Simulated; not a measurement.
# Al18Ga: single-point calculation (part 1 of 2)

- system: Al18Ga (slab, 19 atoms in the cell)
- method: DFT PBE, scalar-relativistic, plane waves, PAW, PAW set soft_1, spin-polarised

The structure derives from a Materials Project entry. Figures and captions count atoms from 1; the log counts them from 0 in places.

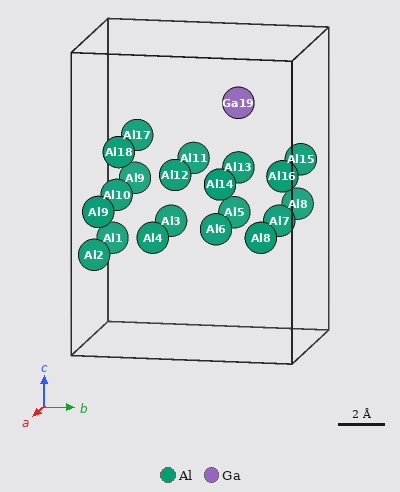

**Figure 1.** The structure as given in the input (spheres-only view of the cell of the calculation, with the vacuum cut short, seen slightly off an axis; atoms are numbered from 1 in the order of the input). An atom can appear more than once, as a periodic image.

## The input
```yaml
crystal:
  lattice:
    - [5.707086311, 0.0, 0.0]
    - [-1.4267715777, 9.7014842372, 0.0]
    - [0.0, 0.0, 21.7903703877]
  atoms:
    - { symbol: Al, position: [0.2662216041, 0.0648864163, 0.1835673249] }
    - { symbol: Al, position: [0.7662216041, 0.0648864163, 0.1835673249] }
    - { symbol: Al, position: [0.3354806058, 0.3419224231, 0.2292626115] }
    - { symbol: Al, position: [0.8354806058, 0.3419224231, 0.2292626115] }
    - { symbol: Al, position: [0.1493324061, 0.5973296244, 0.2384016687] }
    - { symbol: Al, position: [0.6493324061, 0.5973296244, 0.2384016687] }
    - { symbol: Al, position: [0.4631842064, 0.8527368258, 0.2475407261] }
    - { symbol: Al, position: [0.9631842064, 0.8527368258, 0.2475407261] }
    - { symbol: Al, position: [0.0319772075, 0.1277109158, 0.293713881] }
    - { symbol: Al, position: [0.5319772075, 0.1277109158, 0.293713881] }
    - { symbol: Al, position: [0.0997917578, 0.4042231245, 0.3452563316] }
    - { symbol: Al, position: [0.5997917578, 0.4042231245, 0.3452563316] }
    - { symbol: Al, position: [0.4144000538, 0.6596656467, 0.3524469378] }
    - { symbol: Al, position: [0.9144000538, 0.6596656467, 0.3524469378] }
    - { symbol: Al, position: [0.226307693, 0.9110819227, 0.3607551943] }
    - { symbol: Al, position: [0.726307693, 0.9110819227, 0.3607551943] }
    - { symbol: Al, position: [0.2962427187, 0.1814071959, 0.4034061942] }
    - { symbol: Al, position: [0.7962427187, 0.1814071959, 0.4034061942] }
    - { symbol: Ga, position: [0.5462427187, 0.6814071959, 0.4979433665], spin: 1.0 }
basis:
  ecutwfc: 420
kpoints:
  mp_grid: { grid: [5, 3, 1] }
hamiltonian:
  xc: pbe
  pseudopotentials: { kind: paw, paw: { folder: soft_1 } }
scf:
  occupations: { method: gaussian, width: 0.1 }
output:
  forces: true
  eigenvalues: true
  populations: true
  write_density: true
  write_potential: true
  elf: true
  volumetric_format: npy
magnetization:
  spin_polarized: true
efield:
  axis: 3
  dipole_correction: true
  ramp_width: 0.04
```

Command:
```bash
dft run input.yaml --threads 1 --pin off --max-ram 3072MiB --backend cpu --events-out ev --progress --plain --runs-dir out
```

## The program's output
```
Engine: dft, x86_64-unknown-linux-gnu
Pseudopotentials: kind: paw
Pseudopotential: Al, paw, valence charge 3, recommended cutoff 420 eV (normal), [file]
Pseudopotential: Ga, paw, valence charge 13, recommended cutoff 420 eV (normal), [file]
Functional definition: PBE
  parameter kappa = 0.804
  parameter beta = 0.06672455060314922
  exchange = pbe_x(kappa = kappa, mu = beta*pi^2/3)
  correlation = pbe_c(beta = beta)
Crystal: 19 atoms, lattice volume = 1206.472 Å³
Basis set: ecut = 420 eV, 23617 PW (Γ), exchange–correlation on 80×144×300 points (8 copies of the dense FFT grid, shifted against one another)
Bands: 53, of which v1, the nominal top of the filled ones, is band 34 counted from 1 (33 counted from 0)
Symmetry: 1 space group operations
k-points: 8 of 15 (time reversal used)
Non-local potential: Al, projectors of the file, l = 0: 2, l = 1: 2, l = 2: 1
Non-local potential: Ga, projectors of the file, l = 0: 2, l = 1: 2, l = 2: 3, l = 3: 1
PAW form: soft (Blöchl's): semilocal exchange-correlation on the pseudo side does not see the compensation charge
PAW one-centre angular grid: Al, 110 points (default); XC on 64 Gauss nodes
PAW one-centre angular grid: Ga, 590 points (default); XC on 64 Gauss nodes
Initial density: superposition of atomic densities (neutral atoms: chi_scale 0, normalization atom)
Starting moments: Σ|m| = 1 μB on 1 of 19 sites
Initial wavefunctions: pseudopotential atomic-orbital guess
Functional: x = pbe(κ = 0.804, μ = 0.2195149727645171), c = pbe(β = 0.06672455060314922)
SCF iter   1: F=—  HF=-13454.886244 eV  |F-HF|=—  |Δ(HF+E_count)|=         —  Δρ=1.57e-2 (↑1.57e-2 ↓1.47e-2)  dr2=2.16e1  dr2_m=1.96e0  M=0.026 μB ∫|m|=0.043 μB  β_m=0.30  ethr=3.10e-3  p=0.000 e·Å  D=6.95e-8 V/Å  ΔV_dip=-0.00 eV  dr2_dipole=9.70e-1  V_vac-E_F(+/−)=6.02/6.02 eV  ⟨swp⟩=8.2  Hψ=4771  notcnv=0
efield: sawtooth ramp at fractional position 0.8208 (placed from the atoms, in the widest stretch of the axis that holds none; the zero of the levels goes with the place), width 0.0400; the density the first Hamiltonian is built on has a dipole p = 0.000 e·Å; the dipole correction subtracts the counter field D = 6.95e-8 V/Å, which shifts the + side's vacuum level by -0.00 eV against the − side's; the planar-averaged density in the ramp window peaks in size at 9.1e-7 e/Å³
preconditioner: auto → LDOS  [metal: Δε(μ)=0.012 eV  Ē_g=6.030 eV  σ=0.100 eV  W_gap=0.07  n_scr=106 (ndim 8)  ℏωp=8.1 eV  f_vac=0.539  D(μ)=11.02/eV (n_scr^D=38)]
spin=Collinear: LDOS preconditioning applied to the charge; magnetization (m = ρ↑ − ρ↓) channel mixes plain (no charge-response kernel on spin).
SCF iter   2: F=—  HF=-13452.535801 eV  |F-HF|=—  |Δ(HF+E_count)|=    2.35e0  Δρ=1.09e-2 (↑1.09e-2 ↓1.03e-2)  dr2=9.78e0  dr2_m=9.69e-1  M=0.018 μB ∫|m|=0.030 μB  β_m=0.30  ethr=3.10e-3  p=0.146 e·Å  D=2.19e-2 V/Å  ΔV_dip=-0.48 eV  dr2_dipole=4.62e-1  V_vac-E_F(+/−)=4.96/5.44 eV  ⟨swp⟩=2.2  Hψ=1256  notcnv=0  defer=182  κ⁻¹=1.0e0(r=1)
SCF iter   3: F=—  HF=-13450.902304 eV  |F-HF|=—  |Δ(HF+E_count)|=    1.63e0  Δρ=7.62e-3 (↑6.33e-3 ↓7.62e-3)  dr2=2.57e0  dr2_m=4.75e-1  M=0.094 μB ∫|m|=0.121 μB  β_m=0.30  ethr=3.10e-3  p=0.458 e·Å  D=6.87e-2 V/Å  ΔV_dip=-1.50 eV  dr2_dipole=9.06e-1  V_vac-E_F(+/−)=2.91/4.41 eV  ⟨swp⟩=5.0  Hψ=2511  notcnv=0  defer=156  κ⁻¹=1.2e-2(r=2)
SCF iter   4: F=—  HF=-13450.799100 eV  |F-HF|=—  |Δ(HF+E_count)|=   1.03e-1  Δρ=5.31e-3 (↑4.67e-3 ↓5.31e-3)  dr2=5.16e-1  dr2_m=2.39e-1  M=0.058 μB ∫|m|=0.074 μB  β_m=0.30  ethr=3.10e-3  p=0.380 e·Å  D=5.71e-2 V/Å  ΔV_dip=-1.24 eV  dr2_dipole=1.64e-1  V_vac-E_F(+/−)=3.21/4.46 eV  ⟨swp⟩=1.2  Hψ=771  notcnv=0  defer=154  κ⁻¹=5.5e-4(r=3)
SCF iter   5: F=—  HF=-13450.853088 eV  |F-HF|=—  |Δ(HF+E_count)|=   5.40e-2  Δρ=3.45e-3 (↑3.45e-3 ↓3.28e-3)  dr2=2.70e-1  dr2_m=1.20e-1  M=0.040 μB ∫|m|=0.049 μB  β_m=0.30  ethr=7.71e-4  p=0.250 e·Å  D=3.74e-2 V/Å  ΔV_dip=-0.82 eV  dr2_dipole=2.77e-2  V_vac-E_F(+/−)=3.54/4.35 eV  ⟨swp⟩=3.6  Hψ=1327  notcnv=0  defer=162  κ⁻¹=2.3e-4(r=4)
SCF iter   6: F=—  HF=-13450.829226 eV  |F-HF|=—  |Δ(HF+E_count)|=   2.39e-2  Δρ=2.37e-3 (↑2.31e-3 ↓2.37e-3)  dr2=1.20e-2  dr2_m=5.95e-2  M=0.039 μB ∫|m|=0.049 μB  β_m=0.30  ethr=4.02e-4  p=0.274 e·Å  D=4.11e-2 V/Å  ΔV_dip=-0.90 eV  dr2_dipole=2.32e-3  V_vac-E_F(+/−)=3.31/4.21 eV  ⟨swp⟩=2.2  Hψ=1039  notcnv=0  defer=160  κ⁻¹=7.3e-5(r=5)
SCF iter   7: F=—  HF=-13450.833227 eV  |F-HF|=—  |Δ(HF+E_count)|=   4.00e-3  Δρ=1.65e-3 (↑1.63e-3 ↓1.65e-3)  dr2=1.52e-3  dr2_m=2.96e-2  M=0.033 μB ∫|m|=0.041 μB  β_m=0.30  ethr=1.80e-5  p=0.261 e·Å  D=3.91e-2 V/Å  ΔV_dip=-0.85 eV  dr2_dipole=2.50e-4  V_vac-E_F(+/−)=3.34/4.19 eV  ⟨swp⟩=2.2  Hψ=1189  notcnv=0  defer=156  κ⁻¹=2.2e-5(r=6)
SCF iter   8: F=—  HF=-13450.834959 eV  |F-HF|=—  |Δ(HF+E_count)|=   1.73e-3  Δρ=1.16e-3 (↑1.16e-3 ↓1.16e-3)  dr2=3.71e-4  dr2_m=1.49e-2  M=0.028 μB ∫|m|=0.035 μB  β_m=0.39  ethr=2.28e-6  p=0.254 e·Å  D=3.81e-2 V/Å  ΔV_dip=-0.83 eV  dr2_dipole=2.99e-5  V_vac-E_F(+/−)=3.34/4.17 eV  ⟨swp⟩=2.8  Hψ=1242  notcnv=0  defer=156
Mixer restart at iter 8: flushing history
spin-set hold released at iteration 8 (site moments contracting): the magnetisation degrees of freedom join the quasi-Newton model from the next iteration; the mixer history was flushed
SCF iter   9: F=—  HF=-13450.835772 eV  |F-HF|=—  |Δ(HF+E_count)|=   8.12e-4  Δρ=7.21e-4 (↑7.21e-4 ↓7.13e-4)  dr2=2.07e-4  dr2_m=5.66e-3  M=0.023 μB ∫|m|=0.028 μB  β_m=0.59  ethr=5.53e-7  p=0.253 e·Å  D=3.80e-2 V/Å  ΔV_dip=-0.83 eV  dr2_dipole=1.56e-5  V_vac-E_F(+/−)=3.34/4.17 eV  ⟨swp⟩=2.1  Hψ=878  notcnv=0  defer=156
density mixer auto → msr1: a metal under ldos (density of states about μ 0.90 of a free-electron gas's, 106 screened modes)
SCF iter  10: F=—  HF=-13450.836637 eV  |F-HF|=—  |Δ(HF+E_count)|=   8.65e-4  Δρ=6.51e-5 (↑6.51e-5 ↓5.93e-5)  dr2=2.04e-5  dr2_m=4.14e-5  M=0.009 μB ∫|m|=0.012 μB  β_m=0.80  ethr=3.09e-7  p=0.252 e·Å  D=3.78e-2 V/Å  ΔV_dip=-0.82 eV  dr2_dipole=7.43e-7  V_vac-E_F(+/−)=3.35/4.17 eV  ⟨swp⟩=2.1  Hψ=1238  notcnv=0  defer=156
SCF iter  11: F=—  HF=-13450.836806 eV  |F-HF|=—  |Δ(HF+E_count)|=   1.70e-4  Δρ=1.34e-5 (↑1.01e-5 ↓1.34e-5)  dr2=5.77e-6  dr2_m=4.03e-7  M=0.005 μB ∫|m|=0.006 μB  β_m=0.70  ethr=3.04e-8  p=0.252 e·Å  D=3.78e-2 V/Å  ΔV_dip=-0.82 eV  dr2_dipole=9.45e-8  V_vac-E_F(+/−)=3.35/4.17 eV  ⟨swp⟩=2.0  Hψ=1366  notcnv=0  defer=155
SCF iter  12: F=—  HF=-13450.836808 eV  |F-HF|=—  |Δ(HF+E_count)|=   1.36e-6  Δρ=7.92e-6 (↑7.92e-6 ↓7.14e-6)  dr2=2.07e-6  dr2_m=1.79e-7  M=0.004 μB ∫|m|=0.004 μB  β_m=0.59  ethr=8.62e-9  p=0.252 e·Å  D=3.77e-2 V/Å  ΔV_dip=-0.82 eV  dr2_dipole=2.00e-7  V_vac-E_F(+/−)=3.35/4.17 eV  ⟨swp⟩=2.0  Hψ=1212  notcnv=0  defer=155
SCF iter  13: F=—  HF=-13450.836808 eV  |F-HF|=—  |Δ(HF+E_count)|=   8.09e-8  Δρ=3.58e-6 (↑3.58e-6 ↓3.50e-6)  dr2=5.32e-7  dr2_m=1.13e-7  M=0.003 μB ∫|m|=0.003 μB  β_m=0.80  ethr=3.09e-9  p=0.252 e·Å  D=3.77e-2 V/Å  ΔV_dip=-0.82 eV  dr2_dipole=4.01e-8  V_vac-E_F(+/−)=3.35/4.17 eV  ⟨swp⟩=2.1  Hψ=1164  notcnv=0  defer=155
SCF iter  14: F=—  HF=-13450.836809 eV  |F-HF|=—  |Δ(HF+E_count)|=   1.32e-6  Δρ=8.70e-7 (↑8.39e-7 ↓8.70e-7)  dr2=7.84e-9  dr2_m=7.61e-9  M=0.001 μB ∫|m|=0.001 μB  β_m=0.90  ethr=1.49e-10  p=0.251 e·Å  D=3.77e-2 V/Å  ΔV_dip=-0.82 eV  dr2_dipole=8.61e-10  V_vac-E_F(+/−)=3.35/4.17 eV  ⟨swp⟩=40.8  Hψ=9798  notcnv=0
SCF iter  15: F=—  HF=-13450.836809 eV  |F-HF|=—  |Δ(HF+E_count)|=   6.81e-8  Δρ=3.45e-7 (↑3.45e-7 ↓3.14e-7)  dr2=1.66e-9  dr2_m=1.09e-9  M=0.000 μB ∫|m|=0.000 μB  β_m=0.95  ethr=1.17e-11  p=0.251 e·Å  D=3.77e-2 V/Å  ΔV_dip=-0.82 eV  dr2_dipole=8.43e-11  V_vac-E_F(+/−)=3.35/4.17 eV  ⟨swp⟩=10.8  Hψ=4983  notcnv=0
SCF iter  16: F=—  HF=-13450.836809 eV  |F-HF|=—  |Δ(HF+E_count)|=   1.18e-8  Δρ=1.17e-7 (↑1.17e-7 ↓1.15e-7)  dr2=1.70e-10  dr2_m=1.35e-10  M=0.000 μB ∫|m|=0.000 μB  β_m=0.97  ethr=2.48e-12  p=0.251 e·Å  D=3.77e-2 V/Å  ΔV_dip=-0.82 eV  dr2_dipole=1.25e-11  V_vac-E_F(+/−)=3.35/4.17 eV  ⟨swp⟩=9.9  Hψ=4576  notcnv=0
SCF iter  17: F=-13450.836809 eV  HF=-13450.836809 eV  |F-HF|=1.09e-10  |Δ(HF+E_count)|=   1.39e-9  Δρ=3.94e-8 (↑3.94e-8 ↓3.94e-8)  dr2=2.50e-11  dr2_m=1.52e-11  M=0.000 μB ∫|m|=0.000 μB  ethr=1.00e-12  p=0.251 e·Å  D=3.77e-2 V/Å  ΔV_dip=-0.82 eV  dr2_dipole=1.16e-13  V_vac-E_F(+/−)=3.35/4.17 eV  ⟨swp⟩=8.0  Hψ=4094  notcnv=0
SCF 1 converged in 17 iterations: F = -13450.836809 eV  dr2 = 2.50e-11
  greatest PAW one-centre occupation: 0.995 electrons in one spin orbital (limit 2), on the Ga atom at site 18 (counted from 0), in its partial waves of l = 2
```

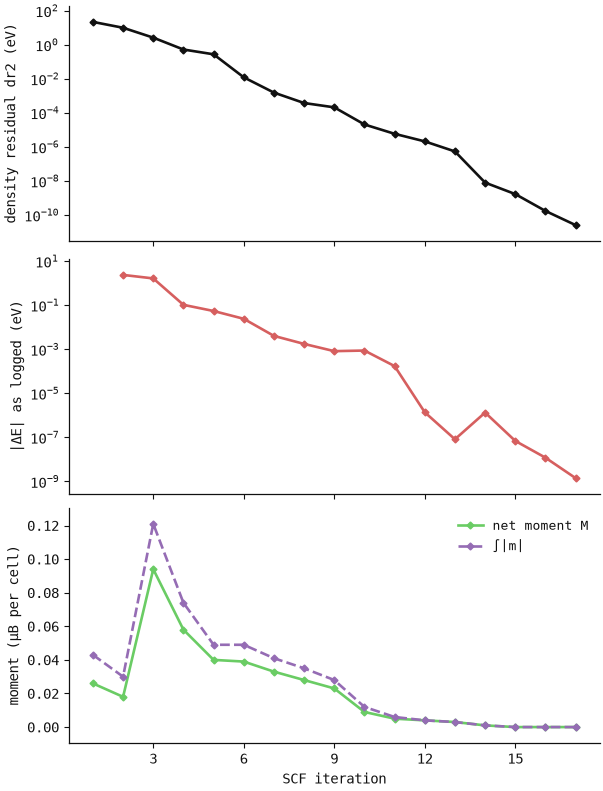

**Figure 2.** Convergence of the self-consistent field: density residual dr2, size of the energy change and magnetic moment against the SCF iteration. The residual falls at every step. The net moment stays at 0.0 μB per cell, and ∫|m| falls to zero.

Time and hardware: the PBE single point behind this (19 atoms in its input) took 82 s of wall time on one thread of AMD EPYC 9R45 (Zen 5), with a peak memory of 1.6 GiB. The host was shared, and the program was a development build.
